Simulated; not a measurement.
**HfO₂: geometry relaxation (part 1 of 2)**

System: HfO₂ (P4₂/nmc, 6 atoms in the cell).
Method: DFT PBEsol, scalar-relativistic, plane waves, PAW, no spin polarisation.

The structure derives from a Materials Project entry. It belongs to a series of runs on one base structure; here: relaxed at 7 GPa.

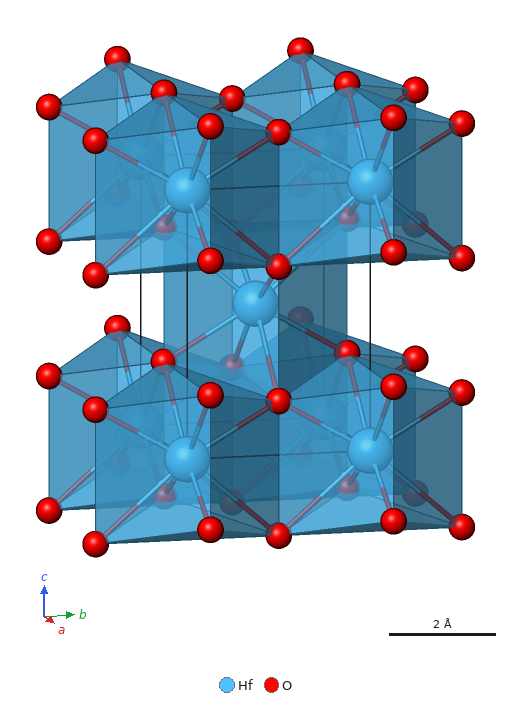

**Figure 1.** The structure as given in the input (polyhedral view of the cell of the calculation, seen slightly off an axis; polyhedra are completed across the faces of the cell).

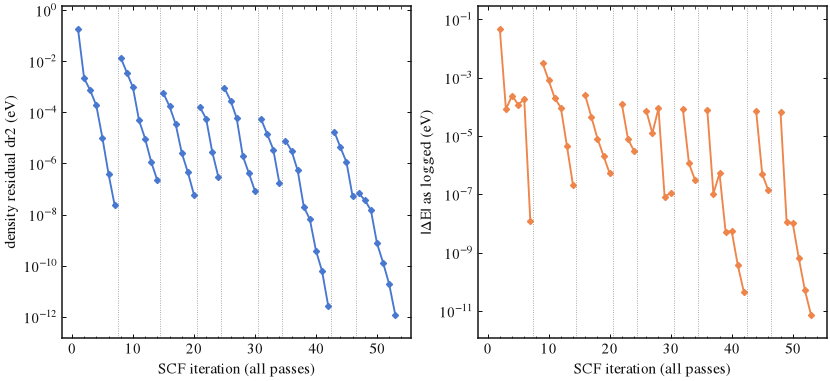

**Figure 2.** Convergence of the self-consistent field: density residual dr2 and size of the energy change against the SCF iteration. The dotted lines part the SCF passes of the relaxation: geometry steps, rejected trials and re-solves on a re-selected basis. The 9 passes take 4 to 8 iterations each, 53 in all.

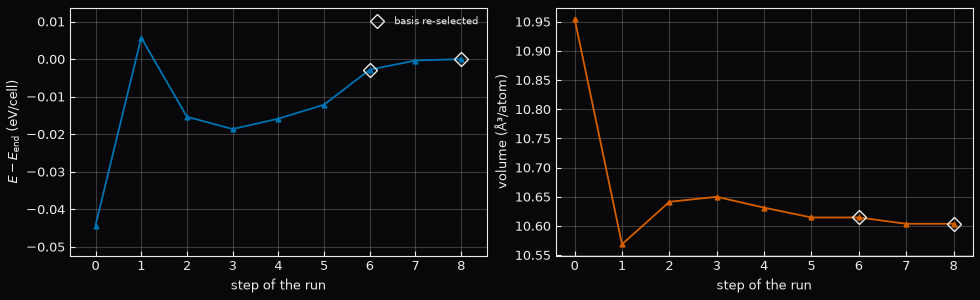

**Figure 3.** Progress of the relaxation, step by step (the first geometry is step 0 here and step 1 in the log).

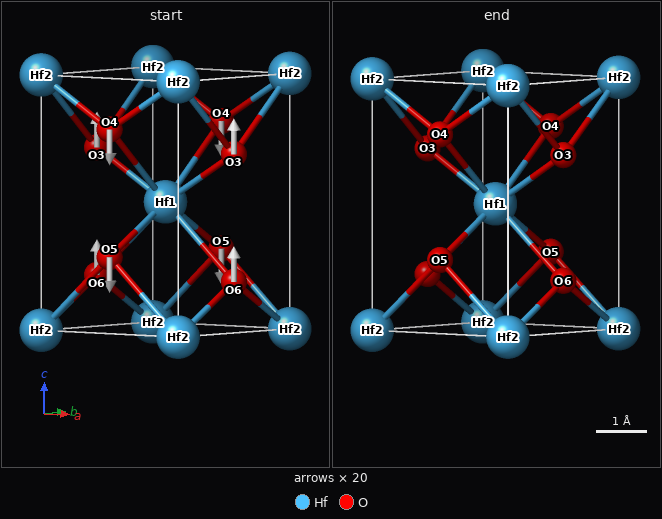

**Figure 4.** Before (left) and after (right) the relaxation, at one scale (ball-and-stick view of the cell of the calculation, seen at an oblique angle). The white arrows give the displacements (without the part carried along by the change of the cell), magnified 20 times. The largest moves relative to the cell, 0.036 Å, are those of O3, O4, O5 and O6. Hf stays in place. The volume changes by −3.2 %, with a = b 3.567 → 3.537 Å (−0.9 %), c 5.166 → 5.086 Å (−1.5 %). Among the contacts that change: Hf1–O4 2.362 → 2.312 Å. The space group stays P4_2/nmc (No. 137). After 6 geometry steps the energy has risen by 43.9 meV per cell of the calculation. With the target pressure of 7 GPa, the enthalpy E + pV changes by −48.2 meV per cell of the calculation. Pressure: 0.00 GPa at the start and 6.99 GPa at the end. The basis was re-selected once at an unchanged geometry, which shifts the energy a little without any move. The energy change given includes the shifts at the re-selections in mid-walk, which come without any move. A last SCF at the same geometry on a re-selected plane-wave basis shifts the energy by +0.4 meV per cell of the calculation. (Atoms are counted from 1 in the order of the input.)

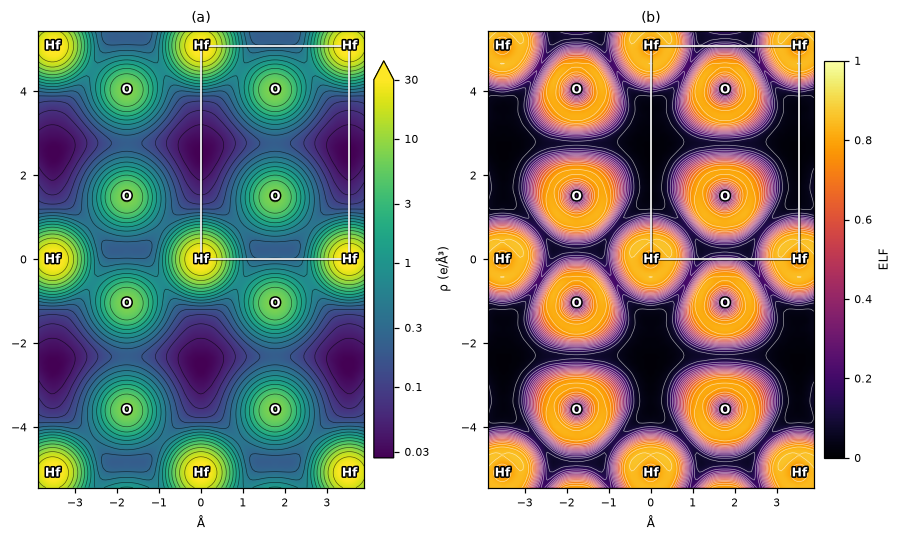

**Figure 5.** (a) valence charge density (pseudo); (b) ELF on the (100) plane of the conventional cell. Atoms in the plane: Hf and O. Hf–O (2.06 Å): ρ at the midpoint is about 0.83 e/Å³; the ELF peaks at about 0.85 in the valence shell of O, 0.6 Å from its nucleus, and drops to about 0.20 between the two atoms. Hf–O (2.31 Å): the density is about 0.42 e/Å³ at the midpoint; the ELF peaks at about 0.85 in the valence shell of O, 0.6 Å from its nucleus, and drops to about 0.10 between the two atoms. Away from the nuclei the density in this plane falls to 0.03 e/Å³ at its lowest. The strong features right at Hf lie inside the PAW spheres (semicore, d or f shells) and say nothing about bonding. The fields are those of the smooth PAW valence density.

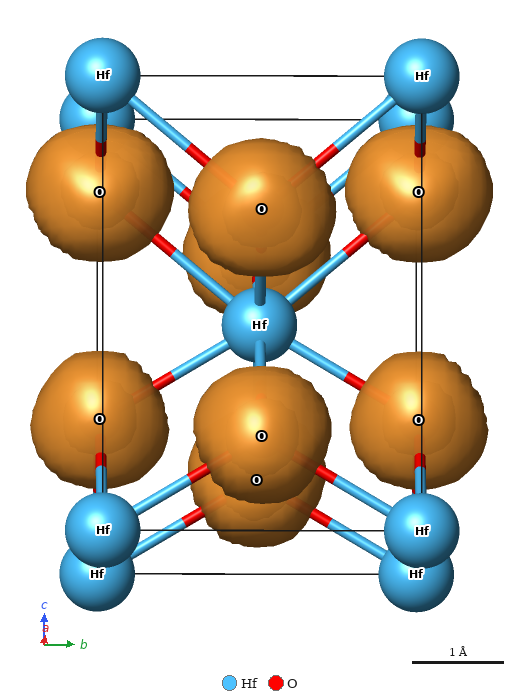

**Figure 6.** Isosurface of the ELF at 0.75 (orange), seen at an oblique angle. Only the valence region is drawn (cores and ρ < 0.01 e/Å³ removed). Sticks mark near contacts. The outline is the cell set on symmetry axes. Values along the shortest contacts: Hf–O (2.06 Å): the ELF peaks at about 0.85 in the valence shell of O, 0.6 Å from its nucleus, and drops to about 0.20 between the two atoms. Hf–O (2.31 Å): the ELF peaks at about 0.85 in the valence shell of O, 0.6 Å from its nucleus, and drops to about 0.10 between the two atoms.

These pictures come from the run below.

The input:
```yaml
crystal:
  lattice:
    - [3.5670489357, 0.0, 0.0]
    - [0.0, 3.5670489357, 0.0]
    - [0.0, 0.0, 5.1659323253]
  atoms:
    - { symbol: Hf, position: [0.5, 0.5, 0.5] }
    - { symbol: Hf, position: [0.0, 0.0, 0.0] }
    - { symbol: O, position: [0.0, 0.5, 0.7001030873] }
    - { symbol: O, position: [0.5, 0.0, 0.7998969127] }
    - { symbol: O, position: [0.5, 0.0, 0.2998969127] }
    - { symbol: O, position: [0.0, 0.5, 0.2001030873] }
basis:
  ecutwfc: 420
kpoints:
  mp_grid: { grid: [6, 6, 6] }
hamiltonian:
  xc: pbesol
scf:
  occupations: { method: fixed }
output:
  forces: true
  stress: true
  eigenvalues: true
  write_density: true
  write_potential: true
  elf: true
  volumetric_format: npy
relax:
  adjacent_minimum: "off"
  f_tol: 0.001
  max_steps: 60
  cell: { stress_tol: 0.02, p_target: 7.0 }
```

Launch command:
```bash
dft run input.yaml --threads 1 --pin off --max-ram 3072MiB --backend cpu --events-out ev --progress --plain --runs-dir out
```

The program's output:
```
Engine: dft, x86_64-unknown-linux-gnu
Pseudopotentials: kind: paw
Pseudopotential: Hf, paw, valence charge 26, recommended cutoff 420 eV (normal), Hf.paw
Pseudopotential: O, paw, valence charge 6, recommended cutoff 420 eV (normal), O.paw
Functional definition: PBEsol
  exchange = pbesol_x
  correlation = pbesol_c
Crystal: 6 atoms, lattice volume = 65.730 Å³
Basis set: ecut = 420 eV, 1277 PW (Γ), exchange–correlation on 48×48×72 points (8 copies of the dense FFT grid, shifted against one another)
Bands: 46, of which v1, the nominal top of the filled ones, is band 38 counted from 1 (37 counted from 0)
Symmetry: 16 space group operations
Space group: P42/nmc (ITA 137), of the structure as read, at distance tolerance 4.0e-5 Å
k-points: 40 of 216
Non-local potential: Hf, projectors of the file, l = 0: 3, l = 1: 2, l = 2: 2, l = 3: 3
Non-local potential: O, projectors of the file, l = 0: 2, l = 1: 2, l = 2: 1
PAW form: soft (Blöchl's): semilocal exchange-correlation on the pseudo side does not see the compensation charge
PAW frozen core: Hf, regenerated for the run's functional, and the local potential with it (the file was generated under x = pbe(κ = 0.804, μ = 0.2195149727645171), c = pbe(β = 0.06672455060314922))
PAW frozen core: O, regenerated for the run's functional, and the local potential with it (the file was generated under x = pbe(κ = 0.804, μ = 0.2195149727645171), c = pbe(β = 0.06672455060314922))
PAW one-centre angular grid: Hf, 590 points (default); XC on 64 Gauss nodes
PAW one-centre angular grid: O, 110 points (default); XC on 64 Gauss nodes
Initial density: superposition of atomic densities (neutral atoms: chi_scale 0, normalization atom), corrected by the library's trained network
Initial wavefunctions: pseudopotential atomic-orbital guess
Functional: x = pbesol(κ = 0.804, μ = 0.12345679012345678), c = pbesol(β = 0.046)
SCF iter   1: F=—  HF=-33450.350276 eV  |F-HF|=—  |Δ(HF+E_count)|=         —  Δρ=1.87e-2  dr2=1.83e-1  ethr=1.77e-3  ⟨swp⟩=4.1  Hψ=5153  notcnv=0  defer=162
preconditioner: auto → Resta (q_TF=auto, 2.795 Å⁻¹)  ε∞=5.6  [insulator: Δε(μ)=4.364 eV  Ē_g=18.178 eV  n_scr=28 (ndim 8)  ℏωp=38.9 eV  f_vac=0.057  ε∞_Penn≈5.6]
SCF iter   2: F=—  HF=-33450.303334 eV  |F-HF|=—  |Δ(HF+E_count)|=   4.69e-2  Δρ=3.17e-3  dr2=2.17e-3  ethr=2.40e-4  ⟨swp⟩=2.0  Hψ=3217  notcnv=0  defer=232
SCF iter   3: F=—  HF=-33450.303416 eV  |F-HF|=—  |Δ(HF+E_count)|=   8.21e-5  Δρ=1.64e-3  dr2=7.27e-4  ethr=2.85e-6  ⟨swp⟩=2.0  Hψ=2852  notcnv=0  defer=238
SCF iter   4: F=—  HF=-33450.303660 eV  |F-HF|=—  |Δ(HF+E_count)|=   2.44e-4  Δρ=7.18e-4  dr2=1.85e-4  ethr=9.57e-7  ⟨swp⟩=2.5  Hψ=3238  notcnv=0  defer=188
SCF iter   5: F=—  HF=-33450.303540 eV  |F-HF|=—  |Δ(HF+E_count)|=   1.20e-4  Δρ=1.51e-4  dr2=1.01e-5  ethr=2.43e-7  ⟨swp⟩=2.1  Hψ=2864  notcnv=0  defer=145
SCF iter   6: F=—  HF=-33450.303359 eV  |F-HF|=—  |Δ(HF+E_count)|=   1.81e-4  Δρ=2.59e-5  dr2=3.96e-7  ethr=1.33e-8  ⟨swp⟩=2.0  Hψ=3149  notcnv=0  defer=145
SCF iter   7: F=-33450.303359 eV  HF=-33450.303359 eV  |F-HF|=1.02e-8  |Δ(HF+E_count)|=   1.18e-8  Δρ=5.30e-6  dr2=2.37e-8  ethr=1.32e-10  ⟨swp⟩=15.2  Hψ=16768  notcnv=0
SCF 1 converged in 7 iterations: F = -33450.303359 eV  dr2 = 2.37e-8
  greatest PAW one-centre occupation: 0.999 electrons in one spin orbital (limit 2), on the Hf atom at site 1 (counted from 0), in its partial waves of l = 3
relax step   1: F+E_penalty+E_count = -33450.30335917 eV  Δ(F+E_penalty+E_count) = +0.000e0 eV  max|allowed force component| = 2.898e-5 eV/Å  Δτ_max = 0.0000 Å  P = +0.001 GPa  Ω = 65.730 Å³  (7 SCF iters, dr2 threshold 1.00e-7 eV, accepted)
Crystal: 6 atoms, lattice volume = 63.411 Å³
Basis set: ecut = 420 eV, 1245 PW (Γ), exchange–correlation on 48×48×72 points (8 copies of the dense FFT grid, shifted against one another)
Initial density: handed on by an earlier stage of this run
Initial wavefunctions: those handed on with the density
iter 1 solved again at ethr=1.69e-5 eV; its pass at ethr=3.10e-3 eV (dr2=1.29e-2 eV) is discarded
SCF iter   1: F=—  HF=-33450.257606 eV  |F-HF|=—  |Δ(HF+E_count)|=         —  Δρ=5.37e-3  dr2=1.39e-2  ethr=1.69e-5  ⟨swp⟩=2.0  Hψ=7177  notcnv=0  defer=227
preconditioner: auto → Resta (q_TF=auto, 2.812 Å⁻¹)  ε∞=5.6  [insulator: Δε(μ)=4.630 eV  Ē_g=18.413 eV  n_scr=28 (ndim 8)  ℏωp=39.6 eV  f_vac=0.047  ε∞_Penn≈5.6]
SCF iter   2: F=—  HF=-33450.254405 eV  |F-HF|=—  |Δ(HF+E_count)|=   3.20e-3  Δρ=2.24e-3  dr2=3.60e-3  ethr=1.69e-5  ⟨swp⟩=2.0  Hψ=2965  notcnv=0  defer=235
SCF iter   3: F=—  HF=-33450.253597 eV  |F-HF|=—  |Δ(HF+E_count)|=   8.08e-4  Δρ=1.05e-3  dr2=9.50e-4  ethr=4.74e-6  ⟨swp⟩=2.0  Hψ=2161  notcnv=0  defer=240
SCF iter   4: F=—  HF=-33450.253398 eV  |F-HF|=—  |Δ(HF+E_count)|=   1.99e-4  Δρ=2.60e-4  dr2=4.90e-5  ethr=1.25e-6  ⟨swp⟩=2.1  Hψ=3126  notcnv=0  defer=240
SCF iter   5: F=—  HF=-33450.253305 eV  |F-HF|=—  |Δ(HF+E_count)|=   9.34e-5  Δρ=1.32e-4  dr2=9.30e-6  ethr=6.44e-8  ⟨swp⟩=2.0  Hψ=3199  notcnv=0  defer=149
SCF iter   6: F=—  HF=-33450.253300 eV  |F-HF|=—  |Δ(HF+E_count)|=   4.49e-6  Δρ=4.47e-5  dr2=1.14e-6  ethr=1.22e-8  ⟨swp⟩=2.1  Hψ=3216  notcnv=0  defer=149
SCF iter   7: F=-33450.253300 eV  HF=-33450.253300 eV  |F-HF|=3.43e-7  |Δ(HF+E_count)|=   2.01e-7  Δρ=2.05e-5  dr2=2.18e-7  ethr=7.89e-10  ⟨swp⟩=14.3  Hψ=17432  notcnv=0
SCF 2 converged in 7 iterations: F = -33450.253300 eV  dr2 = 2.18e-7
relax step   2: F+E_penalty+E_count = -33450.25330022 eV  Δ(F+E_penalty+E_count) = +5.006e-2 eV  max|allowed force component| = 1.268e-1 eV/Å  Δτ_max = 0.0138 Å  P = +9.398 GPa  Ω = 63.411 Å³  energy of the carried Pulay correction = +1.252e-2 eV  (7 SCF iters, dr2 threshold 6.00e-7 eV, accepted)
Crystal: 6 atoms, lattice volume = 63.848 Å³
Basis set: ecut = 420 eV, 1253 PW (Γ), exchange–correlation on 48×48×72 points (8 copies of the dense FFT grid, shifted against one another)
iter 1 solved again at ethr=1.06e-6 eV; its pass at ethr=3.10e-3 eV (dr2=8.06e-4 eV) is discarded
SCF iter   1: F=—  HF=-33450.274693 eV  |F-HF|=—  |Δ(HF+E_count)|=         —  Δρ=1.06e-3  dr2=5.58e-4  ethr=1.06e-6  ⟨swp⟩=2.0  Hψ=6899  notcnv=0  defer=237
preconditioner: auto → Resta (q_TF=auto, 2.809 Å⁻¹)  ε∞=5.6  [insulator: Δε(μ)=4.571 eV  Ē_g=18.352 eV  n_scr=28 (ndim 8)  ℏωp=39.4 eV  f_vac=0.054  ε∞_Penn≈5.6]
SCF iter   2: F=—  HF=-33450.274448 eV  |F-HF|=—  |Δ(HF+E_count)|=   2.46e-4  Δρ=4.86e-4  dr2=1.70e-4  ethr=7.34e-7  ⟨swp⟩=2.0  Hψ=2779  notcnv=0  defer=151
SCF iter   3: F=—  HF=-33450.274403 eV  |F-HF|=—  |Δ(HF+E_count)|=   4.49e-5  Δρ=2.17e-4  dr2=3.51e-5  ethr=2.24e-7  ⟨swp⟩=2.3  Hψ=2398  notcnv=0  defer=175
SCF iter   4: F=—  HF=-33450.274395 eV  |F-HF|=—  |Δ(HF+E_count)|=   8.18e-6  Δρ=6.21e-5  dr2=2.62e-6  ethr=4.61e-8  ⟨swp⟩=2.0  Hψ=3133  notcnv=0  defer=229
SCF iter   5: F=—  HF=-33450.274397 eV  |F-HF|=—  |Δ(HF+E_count)|=   2.06e-6  Δρ=2.60e-5  dr2=4.53e-7  ethr=7.89e-10  ⟨swp⟩=14.0  Hψ=17924  notcnv=0
SCF iter   6: F=-33450.274396 eV  HF=-33450.274396 eV  |F-HF|=1.21e-8  |Δ(HF+E_count)|=   5.19e-7  Δρ=1.19e-5  dr2=6.06e-8  ethr=5.96e-10  ⟨swp⟩=9.9  Hψ=16091  notcnv=0
SCF 3 converged in 6 iterations: F = -33450.274396 eV  dr2 = 6.06e-8
relax step   3: F+E_penalty+E_count = -33450.27439617 eV  Δ(F+E_penalty+E_count) = -2.110e-2 eV  max|allowed force component| = 6.751e-2 eV/Å  Δτ_max = 0.0029 Å  P = +7.255 GPa  Ω = 63.848 Å³  energy of the carried Pulay correction = +1.013e-2 eV  (6 SCF iters, dr2 threshold 6.00e-7 eV, accepted)
Crystal: 6 atoms, lattice volume = 63.900 Å³
iter 1 solved again at ethr=2.11e-7 eV; its pass at ethr=3.10e-3 eV (dr2=1.61e-4 eV) is discarded
SCF iter   1: F=—  HF=-33450.277803 eV  |F-HF|=—  |Δ(HF+E_count)|=         —  Δρ=6.85e-4  dr2=1.57e-4  ethr=2.11e-7  ⟨swp⟩=2.5  Hψ=6931  notcnv=0  defer=240
preconditioner: auto → Resta (q_TF=auto, 2.808 Å⁻¹)  ε∞=5.6  [insulator: Δε(μ)=4.554 eV  Ē_g=18.348 eV  n_scr=28 (ndim 8)  ℏωp=39.4 eV  f_vac=0.054  ε∞_Penn≈5.6]
SCF iter   2: F=—  HF=-33450.277680 eV  |F-HF|=—  |Δ(HF+E_count)|=   1.23e-4  Δρ=3.94e-4  dr2=5.59e-5  ethr=2.07e-7  ⟨swp⟩=1.0  Hψ=1689  notcnv=0  defer=240
SCF iter   3: F=—  HF=-33450.277672 eV  |F-HF|=—  |Δ(HF+E_count)|=   7.88e-6  Δρ=6.84e-5  dr2=2.83e-6  ethr=7.35e-8  ⟨swp⟩=2.1  Hψ=2726  notcnv=0  defer=240
SCF iter   4: F=-33450.277669 eV  HF=-33450.277669 eV  |F-HF|=1.21e-7  |Δ(HF+E_count)|=   3.04e-6  Δρ=2.97e-5  dr2=2.99e-7  ethr=7.89e-10  ⟨swp⟩=13.7  Hψ=18049  notcnv=0
SCF 4 converged in 4 iterations: F = -33450.277669 eV  dr2 = 2.99e-7
relax step   4: F+E_penalty+E_count = -33450.27766903 eV  Δ(F+E_penalty+E_count) = -3.273e-3 eV  max|allowed force component| = 5.170e-2 eV/Å  Δτ_max = 0.0043 Å  P = +6.745 GPa  Ω = 63.900 Å³  energy of the carried Pulay correction = +9.841e-3 eV  (4 SCF iters, dr2 threshold 6.00e-7 eV, accepted)
Crystal: 6 atoms, lattice volume = 63.788 Å³
iter 1 solved again at ethr=1.17e-6 eV; its pass at ethr=3.10e-3 eV (dr2=8.87e-4 eV) is discarded
SCF iter   1: F=—  HF=-33450.275083 eV  |F-HF|=—  |Δ(HF+E_count)|=         —  Δρ=1.69e-3  dr2=8.86e-4  ethr=1.17e-6  ⟨swp⟩=2.0  Hψ=5836  notcnv=0  defer=240
preconditioner: auto → Resta (q_TF=auto, 2.809 Å⁻¹)  ε∞=5.6  [insulator: Δε(μ)=4.500 eV  Ē_g=18.348 eV  n_scr=28 (ndim 8)  ℏωp=39.5 eV  f_vac=0.054  ε∞_Penn≈5.6]
SCF iter   2: F=—  HF=-33450.275010 eV  |F-HF|=—  |Δ(HF+E_count)|=   7.36e-5  Δρ=9.45e-4  dr2=2.89e-4  ethr=1.17e-6  ⟨swp⟩=1.7  Hψ=1743  notcnv=0  defer=160
SCF iter   3: F=—  HF=-33450.274997 eV  |F-HF|=—  |Δ(HF+E_count)|=   1.24e-5  Δρ=3.34e-4  dr2=5.97e-5  ethr=3.81e-7  ⟨swp⟩=2.0  Hψ=2825  notcnv=0  defer=153
SCF iter   4: F=—  HF=-33450.274908 eV  |F-HF|=—  |Δ(HF+E_count)|=   8.97e-5  Δρ=6.56e-5  dr2=2.00e-6  ethr=7.86e-8  ⟨swp⟩=2.0  Hψ=2884  notcnv=0  defer=151
SCF iter   5: F=—  HF=-33450.274908 eV  |F-HF|=—  |Δ(HF+E_count)|=   8.40e-8  Δρ=2.90e-5  dr2=4.17e-7  ethr=3.50e-10  ⟨swp⟩=14.1  Hψ=17742  notcnv=0
SCF iter   6: F=-33450.274908 eV  HF=-33450.274908 eV  |F-HF|=4.72e-8  |Δ(HF+E_count)|=   1.09e-7  Δρ=1.04e-5  dr2=8.34e-8  ethr=3.50e-10  ⟨swp⟩=7.9  Hψ=11919  notcnv=0
SCF 5 converged in 6 iterations: F = -33450.274908 eV  dr2 = 8.34e-8
relax step   5: F+E_penalty+E_count = -33450.27490795 eV  Δ(F+E_penalty+E_count) = +2.761e-3 eV  max|allowed force component| = 2.934e-3 eV/Å  Δτ_max = 0.0126 Å  P = +6.641 GPa  Ω = 63.788 Å³  energy of the carried Pulay correction = +1.045e-2 eV  (6 SCF iters, dr2 threshold 2.66e-7 eV, accepted)
Crystal: 6 atoms, lattice volume = 63.687 Å³
iter 1 solved again at ethr=8.37e-8 eV; its pass at ethr=3.10e-3 eV (dr2=6.36e-5 eV) is discarded
```

Run time: the PBEsol cell relaxation behind this (6 atoms in its input) took 42 s of wall time on one thread of Intel Xeon 6975P-C (Granite Rapids), with a peak memory of 0.46 GiB. The host was shared, so the time is rough. The program was a development build.
